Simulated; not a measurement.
# Cost against accuracy in the optics of NiSe2 (model structure)

Aim: to see which settings the spectrum of NiSe2 (model structure) depends on, and what each costs. The cell was made here by substitution or stacking, whether or not such a phase is known.

Main program and level: unnamed code; DFT, PBE, plane-wave PAW, default files, scalar-relativistic, independent-particle optical response without local fields.

**1. Set-up**

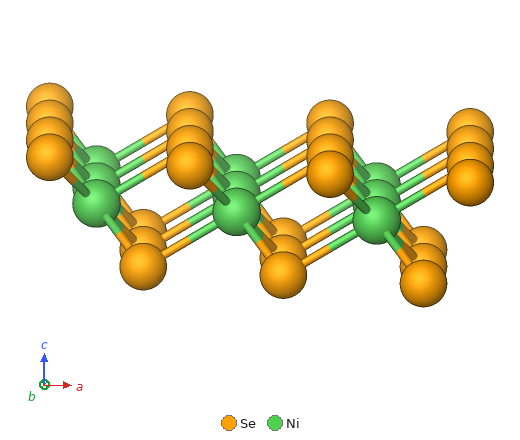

Start, viewed nearly edge on; selenium orange, nickel green. 3×3×1 cells are drawn. Bonds to atoms that aren't drawn are left out. Some periodic images of atoms are drawn too.

The cell holds 3 atoms: 2 Se and 1 Ni. Cell: a = 3.617 Å, b = 3.617 Å, c = 28.717 Å, α = 90.0°, β = 90.0°, γ = 120.0°. All Pt replaced by Ni in a single layer of PtSe2. Vacuum lies along c. The height across the vacuum is the one that the program set for its solve, not the one typed.

**2. Relaxation**

The structure was built or cut out here, so it is relaxed before any spectrum is computed.

This step: DFT, PBE, plane-wave PAW, default files, scalar-relativistic, relaxation.

Input file input.yaml:

```yaml
crystal:
  lattice:
    - [3.61703404, 0.0, 0.0]
    - [-1.80851702, 3.13244336, 0.0]
    - [0.0, 0.0, 18.531]
  atoms:
    - { symbol: Se, position: [0.0, 0.0, 0.56632942] }
    - { symbol: Se, position: [0.66666667, 0.33333333, 0.43367058] }
    - { symbol: Ni, position: [0.33333333, 0.66666667, 0.5], spin: 1.0 }
  periodic: [true, true, false]
magnetization:
  spin_polarized: true
kpoints:
  mp_grid: { grid: [9, 9, 1] }
scf:
  occupations: { method: fermi_dirac, width: 0.05 }
hamiltonian:
  xc: pbe
  pseudopotentials: { kind: paw }
output:
  forces: true
  stress: true
relax:
  f_tol: 0.02
  max_steps: 50
  cell: {}
```

Started as:

```sh
dft run input.yaml --threads 4 --pin off --max-ram 8192MiB --backend cpu --events-out ev --progress --plain --runs-dir out
```

Numbers of over 12 decimals in the logs are rounded to 6 here.

What it wrote:

```text
[...]
cell:  # Å, volume = 310.7772 Å³
    - [3.535027, 0, 0]
    - [-1.767514, 3.061423, 0]
    - [0, 0, 28.71660192808]
  atoms:
    - { symbol: Se, position: [-3.0520254211832817e-19, 0, 0.365975] }
    - { symbol: Se, position: [0.666667, 0.333333, 0.279331] }
    - { symbol: Ni, position: [0.333333, 0.666667, 0.322653] }
[key lines of the parts left out:]
SCF converged after 10 iterations
Magnetization: 0.0000 μB (25.0000 up, 25.0000 down)
Free energy (F): -16778.613640 eV
Fermi energy:    -4.965799 eV
P = ½ c Tr σ = 0.0003 N/m
```

Elapsed: 23 s, on 4 threads of Arm Neoverse V2, shared host; peak memory 0.78 GiB.

With the open boundary the program solves in a cell lengthened to 28.7 Å along the normal; volumes below are of that cell.

Step by step:

| step | energy less that of the first step (eV) | largest force component (eV/Å) | volume (Å³) |
| --- | --- | --- | --- |
| 1 | 0.0000 | 0.2210 | 325.36 |
| 2 | -0.0305 | 0.0827 | 316.27 |
| 3 | -0.0356 | 0.0074 | 310.39 |
| 4 | -0.0357 | 0.0018 | 310.78 |
| 5* | -0.0353 | 0.0017 | 310.78 |

Relaxation steps marked * repeat the geometry before them on a plane-wave basis chosen anew for their cell, so energy and pressure can jump there.

The run keeps the 12 symmetry operations that it works with, so distortions that break them were not tested.

| cell as run | before | after | change |
| --- | --- | --- | --- |
| a (Å) | 3.617 | 3.535 | -2.3 % |
| b (Å) | 3.617 | 3.535 | -2.3 % |

The atoms that moved most (Å, along periodic axes as changes of fractional coordinates times the final cell, across vacuum about the mean position):

| atom | dx | dy | dz | length |
| --- | --- | --- | --- | --- |
| Se1 | 0.000 | 0.000 | 0.015 | 0.015 |
| Se2 | 0.000 | 0.000 | -0.015 | 0.015 |

Final coordinates:

```xyz
3
Lattice="3.5350 0.0000 0.0000 -1.7675 3.0614 0.0000 0.0000 0.0000 28.7166" Properties=species:S:1:pos:R:3
Se    0.0000    0.0000   10.5096
Se    1.7675    1.0205    8.0214
Ni    0.0000    2.0409    9.2655
```

The relaxation ends with a largest force component of 0.0017 eV/Å. The starting moments have collapsed: the run ends non-magnetic.

**3. Spectrum**

The spectrum is a sum over vertical transitions between filled and empty bands at the fixed density, so many empty bands are needed.

This step: DFT, PBE, plane-wave PAW, default files, scalar-relativistic, independent-particle optical response without local fields.

Input file input.yaml:

```yaml
crystal:
  lattice:
    - [3.5350271933, 0.0, 0.0]
    - [-1.7675135966, 3.0614233524, 0.0]
    - [0.0, 0.0, 17.49]
  atoms:
    - { symbol: Se, position: [0.0, 0.0, 0.571130099] }
    - { symbol: Se, position: [0.6666666667, 0.3333333333, 0.428869901] }
    - { symbol: Ni, position: [0.3333333333, 0.6666666667, 0.5] }
kpoints:
  mp_grid: { grid: [9, 9, 1] }
scf:
  occupations: { method: gaussian, width: 0.02 }
hamiltonian:
  xc: pbe
  pseudopotentials: { kind: paw }
output:
  optics:
    e_range: [0, 12]
    de: 0.05
    sigma: 0.1
    nscf_kmesh: { grid: [15, 15, 1] }
    bands: { spectra_wanted_up_to: 12 }
```

What it wrote:

```text
[...]
Crystal: 3 atoms, lattice volume = 189.281 Å³
Basis set: ecut = 420 eV, 3665 PW (Γ)
Bands: 30, of which v1, the nominal top of the filled ones, is band 25 counted from 1 (24 counted from 0)
[...]
k-points: 12 of 81
[...]
SCF 1 converged in 10 iterations: F = -16778.612025 eV  dr2 = 8.76e-12
[...]
SCF converged after 10 iterations
Free energy (F): -16778.612025 eV
[...]
Fermi energy:    -0.124603 eV
[...]
(head of the table of spectra)
# eps_inf(xx yy zz) = 15.293313 15.293313 4.073612
# eps_inf_bands = all
# eps_inf_summed_bands(xx yy zz) = 15.255116 15.255116 4.033885
# eps_inf_completed(xx yy zz) = 15.293313 15.293313 4.073612
# k_sum = mesh_cells
# eps2_relative_error = 0.0006
# eps_inf_relative_error = 0.0038
# f_sum_n_eff(xx yy zz) = 15.889982 15.889982 15.734355 of n_electrons = 50.000000
# f_sum_n_eff_momentum_only(xx yy zz) = 14.038202 14.038202 13.988480
# n_bands = 56
# n_bands_set_by = photon_energy
# valid_up_to_ev = 18.235949
# evaluated_top_ev = 124.750000
# all_electron_strengths = true
# band_completion = completed
# lanczos_steps = 9
# wanted_up_to_ev = 12.000000
# change_inside_cells = 0.0006 (estimated)
```

Wall time 27 s (4 threads); peak memory 1.1 GiB; 1.7 min of CPU time.

Read-outs, printed or worked out from the files:

| Quantity | Value |
| --- | --- |
| static polarisability along x | 19.89 Å |
| onset (0.5 % absorbance, or the direct gap if higher) | 0.6383 eV |
| strongest absorbance peak | 1.093 eV |
| peak absorbance | 18.59 % |
| least direct gap on the mesh | 0.6383 eV |
| bands summed | 56 |
| spectra valid up to | 18.24 eV |
| program's estimate of the k-sum error in Im epsilon | 0.06 % |
| electrons in the f-sum | 15.89 |

The absorbance of the free sheet, E ∥ x or y has structure finer than the step of the table below, so its rows give means over 0.5 eV, whole bins alone (the curve runs from 0 to 12 eV). Peaks (eV: height): 1.10: 18.6, 2.85: 11.4, 4.90: 5.96, 7.35: 11.8, 10.25: 12.9.

The absorbance of the free sheet, E ∥ x or y by photon energy; means over each step:

| photon energy (eV) | absorbance of the free sheet, E ∥ x or y (%) |
| --- | --- |
| 0.5 | 2.39 |
| 1.0 | 15.7 |
| 1.5 | 11.5 |
| 2.0 | 8.07 |
| 2.5 | 8.22 |
| 3.0 | 9.80 |
| 3.5 | 7.44 |
| 4.0 | 3.55 |
| 4.5 | 3.65 |
| 5.0 | 5.48 |
| 5.5 | 4.65 |
| 6.0 | 5.07 |
| 6.5 | 9.40 |
| 7.0 | 10.6 |
| 7.5 | 10.5 |
| 8.0 | 8.49 |
| 8.5 | 7.56 |
| 9.0 | 8.47 |
| 9.5 | 9.16 |
| 10.0 | 11.4 |
| 10.5 | 11.0 |
| 11.0 | 10.5 |
| 11.5 | 10.8 |

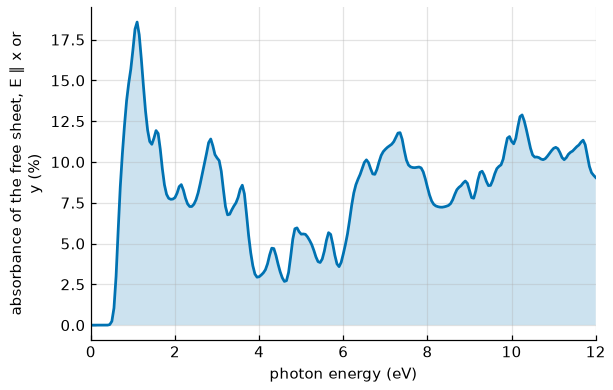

Absorbance of the free sheet, E ∥ x or y against photon energy.

**4. Biaxial strain, x +2.0 %, y +2.0 %**

Deforming the cell changes overlaps and with them gaps and oscillator strengths.

input.yaml: that of step 3 with these lines changed.

```diff
@@ -2,4 +2,4 @@
   lattice:
-    - [3.5350271933, 0.0, 0.0]
-    - [-1.7675135966, 3.0614233524, 0.0]
+    - [3.6057277371, 0.0, 0.0]
+    - [-1.8028638686, 3.1226518195, 0.0]
     - [0.0, 0.0, 17.49]
```

What it wrote:

```text
[...]
Crystal: 3 atoms, lattice volume = 196.927 Å³
Basis set: ecut = 420 eV, 3791 PW (Γ)
Bands: 30, of which v1, the nominal top of the filled ones, is band 25 counted from 1 (24 counted from 0)
[...]
k-points: 12 of 81
[...]
SCF 1 converged in 12 iterations: F = -16778.579910 eV  dr2 = 3.41e-12
[...]
SCF converged after 12 iterations
Free energy (F): -16778.579910 eV
[...]
Fermi energy:    -0.429995 eV
[...]
(head of the table of spectra)
# eps_inf(xx yy zz) = 16.837152 16.837152 4.055131
# eps_inf_bands = all
# eps_inf_summed_bands(xx yy zz) = 16.797978 16.797978 4.013750
# eps_inf_completed(xx yy zz) = 16.837152 16.837152 4.055131
# k_sum = mesh_cells
# eps2_relative_error = 0.0006
# eps_inf_relative_error = 0.0038
# f_sum_n_eff(xx yy zz) = 15.677419 15.677419 15.465436 of n_electrons = 50.000000
# f_sum_n_eff_momentum_only(xx yy zz) = 13.929082 13.929082 13.834537
# n_bands = 55
# n_bands_set_by = photon_energy
# valid_up_to_ev = 17.500119
# evaluated_top_ev = 124.100000
# all_electron_strengths = true
# band_completion = completed
# lanczos_steps = 10
# wanted_up_to_ev = 12.000000
# change_inside_cells = 0.0009 (estimated)
```

Elapsed: 29 s, on 4 threads; peak memory 1.1 GiB.

This step gave:

```
static polarisability along x                         : 22.04 Å
onset (0.5 % absorbance, or the direct gap if higher) : 0.5297 eV
strongest absorbance peak                             : 1.062 eV
peak absorbance                                       : 15.74 %
least direct gap on the mesh                          : 0.5297 eV
bands summed                                          : 55
spectra valid up to                                   : 17.50 eV
electrons in the f-sum                                : 15.68
```

The atoms keep their fractional positions in the strained cell; they aren't relaxed.

The absorbance of the free sheet has structure finer than the step of the table below, so its rows give means over 0.5 eV, whole bins alone (the curve runs from 0 to 12 eV). Peaks (eV: height): base run 1.10: 18.6, 2.85: 11.4, 4.90: 5.96, 7.35: 11.8, 10.25: 12.9; biaxial strain, x +2.0 %, y +2.0 % 1.05: 15.7, 2.65: 11.6, 4.65: 6.33, 7.10: 12.3, 9.95: 12.0, 11.45: 11.8.

The runs together. Table of absorbance of the free sheet by photon energy; means over each step:

| photon energy (eV) | base run (%) | biaxial strain, x +2.0 %, y +2.0 % (%) |
| --- | --- | --- |
| 0.5 | 2.39 | 4.38 |
| 1.0 | 15.7 | 14.0 |
| 1.5 | 11.5 | 11.0 |
| 2.0 | 8.07 | 7.99 |
| 2.5 | 8.22 | 9.55 |
| 3.0 | 9.80 | 8.38 |
| 3.5 | 7.44 | 6.11 |
| 4.0 | 3.55 | 3.33 |
| 4.5 | 3.65 | 4.64 |
| 5.0 | 5.48 | 4.77 |
| 5.5 | 4.65 | 3.68 |
| 6.0 | 5.07 | 5.34 |
| 6.5 | 9.40 | 9.14 |
| 7.0 | 10.6 | 11.6 |
| 7.5 | 10.5 | 9.67 |
| 8.0 | 8.49 | 7.06 |
| 8.5 | 7.56 | 7.21 |
| 9.0 | 8.47 | 8.48 |
| 9.5 | 9.16 | 9.52 |
| 10.0 | 11.4 | 11.4 |
| 10.5 | 11.0 | 10.0 |
| 11.0 | 10.5 | 10.6 |
| 11.5 | 10.8 | 10.5 |

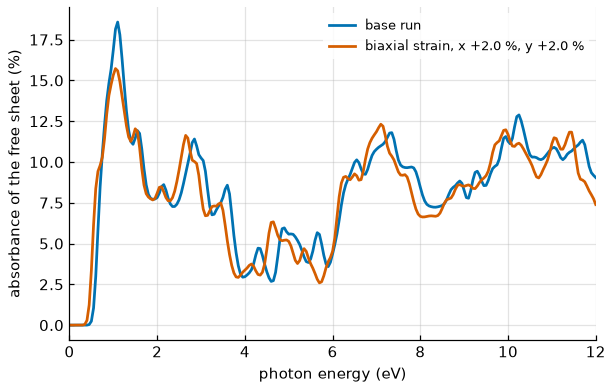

Absorbance of the free sheet against photon energy.

The static polarisability goes from 19.9 to 22.0 Å, the least direct gap goes from 0.638 to 0.530 eV, the onset goes from 0.638 to 0.530 eV and the strongest peak goes from 1.09 to 1.06 eV, at about the same cost.

**5. Summary of results**

```
static polarisability along x                         : 19.9 Å
onset (0.5 % absorbance, or the direct gap if higher) : 0.638 eV
strongest absorbance peak                             : 1.09 eV
peak absorbance                                       : 18.6 %
```

In words: The static polarisability moves in “biaxial strain, x +2.0 %, y +2.0 %” (+11 %). Lines 0.1 eV wide carry a tail of absorption under the direct gap, past the threshold already at 0.52 eV. Excitons and phonon-assisted transitions are missing, and so are local fields; PBE gaps are as a rule too small, which pulls the onset down and the polarisability up. In the base run ε includes the program's bounded estimate of what the bands above those summed add. The run has no spin polarisation. A start with parallel moments lost them; other magnetic orders weren't tried. In the base run the cell is 17.5 Å high, and the in-plane polarisability is (ε − 1) times that height over 4π; a run in another cell uses its own height.

[Logs are printed without paths, hosts, clocks, repeated set-up lines and the standing remarks that a program may print on its own settings, such as how far it seeks lower states.]

[Hosts, paths, dates, database ids (printed as entryN), source tags and the programs' standing remarks are cut or masked in the printed files.]
